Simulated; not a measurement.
# H₂O (triplet): correlated methods under varied settings at distance H1–H2 along a hydrogen transfer = 1.259 Å

What do other methods, bases and active spaces give for H₂O (triplet) at this geometry, and how long do they take?

Computed with an electronic-structure code, Gaussian basis. Level: the settings change from run to run.

## 1. The geometry

The geometry derives from fragments relaxed apart (PBE0/def2-TZVP) and kept rigid, so it is no stationary point. A hydrogen atom is moved between rigid fragments.

3 atoms, charge 0, spin multiplicity 3.

Atoms are counted from 1 here; the program's logs count them from 0.

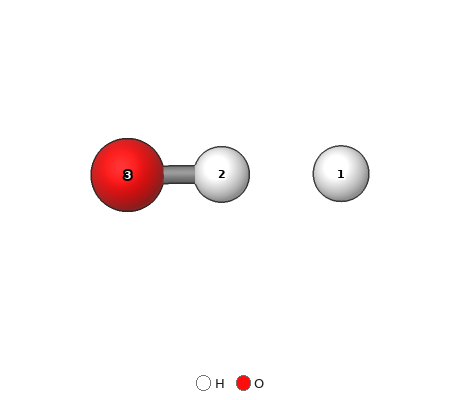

The geometry (hydrogen white, oxygen red); atoms are numbered from 1 in the order of the file.

## 2. BCCD(T) on ROHF/def2-SVPD

Input file in.yaml:

```yaml
crystal:
  periodic: [false, false, false]
  atoms:
    - {symbol: H, position_ang: [0.000000, 0.000000, -1.169333]}
    - {symbol: H, position_ang: [0.000000, 0.000000, 0.089667]}
    - {symbol: O, position_ang: [0.000000, 0.000000, 1.079667]}
basis:
  gaussian: {orbitals: def2-SVPD}
magnetization: {spin_polarized: false, initial_magnetization: 2}
hamiltonian: {pseudopotentials: {relativity: none}}
correlation: {method: bccd_t, electrons: outside_noble_gas}
```

Command:

```console
$ dft run in.yaml --threads 1 --pin off --events-out ev --progress --plain --max-ram 2393MiB
```

What it wrote (excerpt; [...] marks lines left out):

```text
Functional definition: HF
  name "HF"
  cite "Fock, Z. Phys. 61, 126 (1930) doi:10.1007/BF01340294"
  parent pbe
[...]
379 factors; integrals over basis functions are off by at most 1.3e-3 eV
[...]
mean field -2062.98204992 eV, -75.8131919950 hartree, gradient 1.5e-6 eV, S^2 2.000000; 2 other end points of the search recorded, 0 dependent functions left out
[...]
1 core orbitals not correlated: weight in the atoms' cores, before any rotation towards them, 1.000 or more for the frozen orbitals, at most 0.000 for the correlated occupied ones
reference -2062.98204992 eV, -75.8131919950 hartree; 5, 3 occupied and 33, 35 virtual orbitals, 379 factors
second order -4.50967373 eV of doubles, -0.10239367 eV of singles
cycle   1  -4.90450169 eV  change   -2.9e-1 eV  update   5.1e-2
[...]
cycle  11  -5.04342779 eV  change    7.7e-7 eV  update   5.3e-6
perturbative correction -0.10755905 eV, -0.0039527222 hartree
Total energy: -2068.13303676 eV, -76.0024872699 hartree
```

Run time: 0.96 s. Hardware: 1 thread of Arm Neoverse V1, shared host.

From the report: correlation -5.1510 eV; largest double amplitude 0.03.

## 3. CISD/6-31G

Edit in.yaml of step 2 so:

```diff
@@ -7,5 +7,6 @@
 basis:
-  gaussian: {orbitals: def2-SVPD}
+  gaussian: {orbitals: 6-31G}
 magnetization: {spin_polarized: false, initial_magnetization: 2}
 hamiltonian: {pseudopotentials: {relativity: none}}
-correlation: {method: bccd_t, electrons: outside_noble_gas}
+correlation: {active_space: {ras: {orbitals: [3, 2, 7], electrons: 8, max_holes: 2, max_particles: 2}, fixed_orbitals: true}}
+output: {forces: true}
```

Launched as before.

What it wrote (excerpt; [...] marks lines left out):

```text
Functional definition: HF
  name "HF"
  cite "Fock, Z. Phys. 61, 126 (1930) doi:10.1007/BF01340294"
  parent pbe
[...]
139 factors; integrals over basis functions are off by at most 4.2e-4 eV
[...]
mean field -2063.81220169 eV, -75.8436995099 hartree, gradient 6.8e-6 eV, S^2 2.000000; 2 other end points of the search recorded, 0 dependent functions left out
reference -2063.81220169 eV, -75.8436995099 hartree; 6, 4 occupied and 7, 9 virtual orbitals, 139 factors
state -2066.56306664 eV, -75.9447919323 hartree
[...]
Total energy: -2066.56306664 eV, -75.9447919323 hartree
Atom 0 at     0.000000     0.000000    -1.169333 Å, force     0.000000    -0.000000    -0.901150 eV/Å
Atom 1 at     0.000000     0.000000     0.089667 Å, force     0.000000    -0.000000    -0.494611 eV/Å
Atom 2 at     0.000000     0.000000     1.079667 Å, force    -0.000000     0.000000     1.395761 eV/Å
Dipole moment:    -0.000000    -0.000000    -0.413847 e Å
```

Wall time 0.42 s (1 thread of Arm Neoverse V1, shared host).

From the report: 1,238 determinants.

## 4. NEVPT2(2,3)/6-31++G**

Input file in.yaml:

```yaml
crystal:
  periodic: [false, false, false]
  atoms:
    - {symbol: H, position_ang: [0.000000, 0.000000, -1.169333]}
    - {symbol: H, position_ang: [0.000000, 0.000000, 0.089667]}
    - {symbol: O, position_ang: [0.000000, 0.000000, 1.079667]}
basis:
  gaussian: {orbitals: "6-31++G**", point_charges: [{charge: -0.50, position_ang: [2.806, -0.298, -0.113]}]}
magnetization: {spin_polarized: false, initial_magnetization: 2}
correlation: {method: sc_nevpt2, electrons: outside_noble_gas, active_space: {window: {electrons: 2, orbitals: 3}, states: [{multiplicity: 3, weights: [1, 1]}], root: 1}}
accuracy: high
```

The command is unchanged.

What it wrote (excerpt; [...] marks lines left out):

```text
Functional definition: HF
  name "HF"
  cite "Fock, Z. Phys. 61, 126 (1930) doi:10.1007/BF01340294"
  parent pbe
[...]
498 factors; integrals over basis functions are off by at most 3.2e-9 eV
[...]
mean field -2064.69968585 eV, -75.8763139512 hartree, gradient 1.6e-8 eV, S^2 2.000000; 5 other end points of the search recorded, 0 dependent functions left out
reference -2064.69968585 eV, -75.8763139512 hartree; 6, 4 occupied and 25, 27 virtual orbitals, 498 factors
state -2064.55665664 eV, -75.8710577246 hartree
state -2054.44686642 eV, -75.4995297868 hartree
state -2064.55665664 eV, -75.8710577246 hartree; corrected -2069.00685821 eV, -76.0345996159 hartree
state -2054.44686642 eV, -75.4995297868 hartree; corrected -2058.91725384 eV, -75.6638134945 hartree
Total energy: -2058.91725384 eV, -75.6638134945 hartree
```

Wall time 0.33 s (1 thread of Arm Neoverse V1, shared host).

From the report: 9 determinants; active occupations (of the averaged states) 1.00, 0.50, 0.50.

## 5. CISD/6-31G

Input file in.yaml:

```yaml
crystal:
  periodic: [false, false, false]
  atoms:
    - {symbol: H, position_ang: [0.000000, 0.000000, -1.169333]}
    - {symbol: H, position_ang: [0.000000, 0.000000, 0.089667]}
    - {symbol: O, position_ang: [0.000000, 0.000000, 1.079667]}
basis:
  gaussian: {orbitals: 6-31G}
magnetization: {spin_polarized: false, initial_magnetization: 2}
hamiltonian: {pseudopotentials: {relativity: scalar}}
correlation: {active_space: {ras: {orbitals: [4, 2, 7], electrons: 10, max_holes: 2, max_particles: 2}, fixed_orbitals: true}}
```

The command is unchanged.

What it wrote:

```text
Functional definition: HF
  name "HF"
  cite "Fock, Z. Phys. 61, 126 (1930) doi:10.1007/BF01340294"
  parent pbe
  exchange = exact_x
  correlation = 0
139 factors; integrals over basis functions are off by at most 4.2e-4 eV
mean field evaluation 1: about -2064.3563 eV, gradient 1.3e1 eV
mean field evaluation 2: about -2064.3576 eV, gradient 1.3e1 eV
mean field evaluation 4: about -2065.1233 eV, gradient 2.2e0 eV
mean field evaluation 8: about -2065.1445 eV, gradient 4.9e-2 eV
mean field evaluation 16: about -2065.1445 eV, gradient 5.8e-6 eV
mean field -2065.14454599 eV, -75.8926622600 hartree, gradient 6.8e-6 eV, S^2 2.000000; 2 other end points of the search recorded, 0 dependent functions left out
reference -2065.14454599 eV, -75.8926622600 hartree; 6, 4 occupied and 7, 9 virtual orbitals, 139 factors
state -2067.91883030 eV, -75.9946153279 hartree
Total energy: -2067.91883030 eV, -75.9946153279 hartree
Relativity: scalar
```

Run time: 0.48 s. Hardware: 1 thread of Arm Neoverse V1, shared host.

From the report: 2,278 determinants.

## 6. CCSDT(Q) on ROHF/6-31G*

Input file in.yaml:

```yaml
crystal:
  periodic: [false, false, false]
  atoms:
    - {symbol: H, position_ang: [0.000000, 0.000000, -1.169333]}
    - {symbol: H, position_ang: [0.000000, 0.000000, 0.089667]}
    - {symbol: O, position_ang: [0.000000, 0.000000, 1.079667]}
basis:
  gaussian: {orbitals: "6-31G*"}
magnetization: {spin_polarized: false, initial_magnetization: 2}
correlation: {method: ccsdt_q, electrons: outside_noble_gas, diis_vectors: 4}
accuracy: high
```

Same command.

What it wrote (excerpt; [...] marks lines left out):

```text
Functional definition: HF
  name "HF"
  cite "Fock, Z. Phys. 61, 126 (1930) doi:10.1007/BF01340294"
  parent pbe
[...]
301 factors; integrals over basis functions are off by at most 3.7e-9 eV
[...]
mean field -2064.23512048 eV, -75.8592414888 hartree, gradient 1.1e-8 eV, S^2 2.000000; 3 other end points of the search recorded, 0 dependent functions left out
[...]
determinant -2064.23512048 eV, -75.8592414888 hartree, with singles and doubles -2068.64612230 eV, -76.0213428158 hartree
determinant -2060.79266288 eV, -75.7327335053 hartree, with singles and doubles -2064.59839152 eV, -75.8725914532 hartree
1 core orbitals not correlated: weight in the atoms' cores, before any rotation towards them, 1.000 or more for the frozen orbitals, at most 0.000 for the correlated occupied ones
reference -2064.23512048 eV, -75.8592414888 hartree; 5, 3 occupied and 13, 15 virtual orbitals, 301 factors
second order -3.89121702 eV of doubles, -0.09911051 eV of singles
cycle   1  -4.28423172 eV  change   -2.9e-1 eV  update   3.9e-2
[...]
cycle  24  -4.45761913 eV  change  -7.1e-10 eV  update  6.5e-10
perturbative correction -0.00733576 eV, -0.0002695842 hartree
Total energy: -2068.70007537 eV, -76.0233255544 hartree
```

It took 3.1 s on 1 thread of Arm Neoverse V1, shared host.

From the report: correlation -4.4650 eV; T1 0.019; largest double amplitude 0.05.

## 7. MRCISD+Q(2,4)/6-31++G**

Edit in.yaml of step 6 so:

```diff
@@ -7,5 +7,5 @@
 basis:
-  gaussian: {orbitals: "6-31G*"}
+  gaussian: {orbitals: "6-31++G**"}
 magnetization: {spin_polarized: false, initial_magnetization: 2}
-correlation: {method: ccsdt_q, electrons: outside_noble_gas, diis_vectors: 4}
+correlation: {method: fic_mrcisd_q, electrons: outside_noble_gas, active_space: {window: {electrons: 2, orbitals: 4}, states: [{multiplicity: 3, weights: [0.5, 1, 1]}], root: 1}}
 accuracy: high
```

Launched as before.

What it wrote (excerpt; [...] marks lines left out):

```text
Functional definition: HF
  name "HF"
  cite "Fock, Z. Phys. 61, 126 (1930) doi:10.1007/BF01340294"
  parent pbe
[...]
498 factors; integrals over basis functions are off by at most 3.2e-9 eV
[...]
mean field -2064.56252305 eV, -75.8712733113 hartree, gradient 5.7e-8 eV, S^2 2.000000; 2 other end points of the search recorded, 0 dependent functions left out
reference -2064.56252305 eV, -75.8712733113 hartree; 6, 4 occupied and 25, 27 virtual orbitals, 498 factors
state -2064.12901231 eV, -75.8553420857 hartree
state -2054.05976142 eV, -75.4853039404 hartree
state -2053.37891818 eV, -75.4602834131 hartree
contracted CI cycle   1: correlation 0.00000000 eV, 0.0000000000 hartree, residual 2.25e1 eV
contracted CI cycle   2: correlation -4.75816482 eV, -0.1748593318 hartree, residual 3.35e0 eV
contracted CI cycle   3: correlation -4.90918370 eV, -0.1804091734 hartree, residual 9.64e-1 eV
[...]
contracted CI cycle  20: correlation -5.32795771 eV, -0.1957988346 hartree, residual 1.47e-5 eV
contracted CI cycle  21: correlation -5.32795771 eV, -0.1957988346 hartree, residual 8.93e-6 eV
contracted CI cycle  22: correlation -5.32795771 eV, -0.1957988346 hartree, residual 8.99e-6 eV
contracted CI cycle  23: correlation -5.32795771 eV, -0.1957988346 hartree, residual 6.50e-6 eV
contracted CI cycle  24: correlation -5.32795771 eV, -0.1957988346 hartree, residual 2.48e-6 eV
contracted CI cycle  25: correlation -5.32795771 eV, -0.1957988346 hartree, residual 8.85e-7 eV
contracted CI cycle  26: correlation -5.32795771 eV, -0.1957988346 hartree, residual 3.20e-7 eV
contracted CI cycle  27: correlation -5.32795771 eV, -0.1957988346 hartree, residual 1.08e-7 eV
contracted CI cycle  28: correlation -5.32795771 eV, -0.1957988346 hartree, residual 4.00e-8 eV
state -2053.37891818 eV, -75.4602834131 hartree; corrected -2060.59396947 eV, -75.7254316573 hartree
Total energy: -2059.37751608 eV, -75.6807278197 hartree
```

It took 1.4 s on 1 thread of Arm Neoverse V1, shared host.

From the report: 6 determinants; active occupations (of the averaged states) 1.00, 0.40, 0.40, 0.20.

## 8. MRCISD+Q(4,8)/6-31G

Input file in.yaml:

```yaml
crystal:
  periodic: [false, false, false]
  atoms:
    - {symbol: H, position_ang: [0.000000, 0.000000, -1.169333]}
    - {symbol: H, position_ang: [0.000000, 0.000000, 0.089667]}
    - {symbol: O, position_ang: [0.000000, 0.000000, 1.079667]}
basis:
  gaussian: {orbitals: 6-31G}
magnetization: {spin_polarized: false, initial_magnetization: 2}
correlation: {method: fic_mrcisd_q, electrons: all, active_space: {window: {electrons: 4, orbitals: 8}}}
```

Same command.

What it wrote (excerpt; [...] marks lines left out):

```text
Functional definition: HF
  name "HF"
  cite "Fock, Z. Phys. 61, 126 (1930) doi:10.1007/BF01340294"
  parent pbe
[...]
139 factors; integrals over basis functions are off by at most 4.2e-4 eV
[...]
mean field -2063.81220169 eV, -75.8436995099 hartree, gradient 6.8e-6 eV, S^2 2.000000; 2 other end points of the search recorded, 0 dependent functions left out
reference -2063.81220169 eV, -75.8436995099 hartree; 6, 4 occupied and 7, 9 virtual orbitals, 139 factors
state -2064.88762366 eV, -75.8832205384 hartree
contracted CI cycle   1: correlation 0.00000000 eV, 0.0000000000 hartree, residual 1.34e1 eV
contracted CI cycle   2: correlation -1.69867198 eV, -0.0624250437 hartree, residual 2.04e0 eV
contracted CI cycle   3: correlation -1.75014726 eV, -0.0643167254 hartree, residual 4.17e-1 eV
contracted CI cycle   4: correlation -1.75181799 eV, -0.0643781238 hartree, residual 8.86e-2 eV
contracted CI cycle   5: correlation -1.75190385 eV, -0.0643812789 hartree, residual 2.15e-2 eV
contracted CI cycle   6: correlation -1.75190927 eV, -0.0643814782 hartree, residual 6.59e-3 eV
contracted CI cycle   7: correlation -1.75190982 eV, -0.0643814986 hartree, residual 2.05e-3 eV
contracted CI cycle   8: correlation -1.75190987 eV, -0.0643815002 hartree, residual 5.40e-4 eV
state -2064.88762366 eV, -75.8832205384 hartree; corrected -2066.67572587 eV, -75.9489320827 hartree
Total energy: -2066.67572587 eV, -75.9489320827 hartree
```

It took 2.6 s on 1 thread of Arm Neoverse V1, shared host.

From the report: 384 determinants; active occupations 1.97, 1.00, 1.00, 0.03, 0.00, 0.00, 0.00, 0.00.

## 9. CCSDT(Q)/B/STO-3G

Input file in.yaml:

```yaml
crystal:
  periodic: [false, false, false]
  atoms:
    - {symbol: H, position_ang: [0.000000, 0.000000, -1.169333]}
    - {symbol: H, position_ang: [0.000000, 0.000000, 0.089667]}
    - {symbol: O, position_ang: [0.000000, 0.000000, 1.079667]}
basis:
  gaussian: {orbitals: STO-3G}
magnetization: {spin_polarized: true, initial_magnetization: 2}
hamiltonian: {xc: {name: B3LYP}}
correlation: {method: ccsdt_q_b, electrons: outside_noble_gas}
scf: {omitted_lower_state_checks: [cluster_reference]}
output: {forces: true}
```

Same command.

What it wrote (excerpt; [...] marks lines left out):

```text
Functional definition: B3LYP
  name "B3LYP"
  cite "Stephens, Devlin, Chabalowski & Frisch, J. Phys. Chem. 98, 11623 (1994) doi:10.1021/j100096a001"
  cite "Becke, Phys. Rev. A 38, 3098 (1988) doi:10.1103/PhysRevA.38.3098"
  cite "Lee, Yang & Parr, Phys. Rev. B 37, 785 (1988) doi:10.1103/PhysRevB.37.785"
  cite "Vosko, Wilk & Nusair, Can. J. Phys. 58, 1200 (1980) doi:10.1139/p80-159"
[...]
91 factors; integrals over basis functions are off by at most 7.2e-8 eV
[...]
mean field -2044.58349146 eV, -75.1370574429 hartree, gradient 6.5e-6 eV, S^2 2.006644; 0 other end points of the search recorded, 0 dependent functions left out
1 core orbitals not correlated: weight in the atoms' cores, before any rotation towards them, 1.000 or more for the frozen orbitals, at most 0.000 for the correlated occupied ones
reference -2035.83054520 eV, -74.8153926006 hartree; 5, 3 occupied and 1, 3 virtual orbitals, 91 factors
second order -0.48550895 eV of doubles, -0.11667542 eV of singles
cycle   1  -0.77452426 eV  change   -1.7e-1 eV  update   3.3e-2
[...]
cycle  10  -0.88495916 eV  change   -3.0e-7 eV  update   7.5e-7
perturbative correction -0.00000000 eV, -0.0000000000 hartree
[...]
Total energy: -2036.71550436 eV, -74.8479142501 hartree
Atom 0 at     0.000000     0.000000    -1.169333 Å, force     0.000000     0.000000    -0.481894 eV/Å
Atom 1 at     0.000000     0.000000     0.089667 Å, force     0.000000    -0.000000    -4.192300 eV/Å
Atom 2 at     0.000000     0.000000     1.079667 Å, force     0.000000     0.000000     4.674194 eV/Å
Dipole moment:     0.000000     0.000000    -0.224151 e Å
Checks for a lower state left out: cluster_reference
```

Wall time 2.3 s (1 thread of Arm Neoverse V1, shared host).

From the report: ⟨S²⟩ of the determinant 2.007 (pure triplet: 2.00); correlation -0.8850 eV; T1 0.021; largest double amplitude 0.09. The orbitals are Kohn-Sham ones, so correlation energy and T1 don't compare with those on Hartree-Fock orbitals.

## 10. The runs in one table

```
                                                                      level         correlated  functions  energy (eV)    time
                                                  BCCD(T) on ROHF/def2-SVPD  outside noble gas         39   -2068.1330  0.96 s
                                                                 CISD/6-31G            valence         13   -2066.5631  0.42 s
NEVPT2(2,3)/6-31++G** (excited root 1 of an average, beside a point charge)  outside noble gas         31   -2058.9173  0.33 s
                                                CISD/6-31G (relativity set)                all         13   -2067.9188  0.48 s
                                                    CCSDT(Q) on ROHF/6-31G*  outside noble gas         19   -2068.7001   3.1 s
                     MRCISD+Q(2,4)/6-31++G** (excited root 1 of an average)  outside noble gas         31   -2059.3775   1.4 s
                                                        MRCISD+Q(4,8)/6-31G                all         13   -2066.6757   2.6 s
                                      CCSDT(Q)/B/STO-3G (on B3LYP orbitals)  outside noble gas          7   -2036.7155   2.3 s
```

## 11. What came out

| quantity | value |
| --- | --- |
| runs | 8 |
| quickest | NEVPT2(2,3)/6-31++G** (excited root 1 of an average, beside a point charge), 0.33 s |
| slowest | CCSDT(Q) on ROHF/6-31G*, 3.1 s |

Total energies in different bases, with other cores or another treatment of relativity can't be set against each other. CCSDT(Q) on ROHF/6-31G* took 9 times as long as NEVPT2(2,3)/6-31++G** (excited root 1 of an average, beside a point charge); the jobs differ in more than the method.
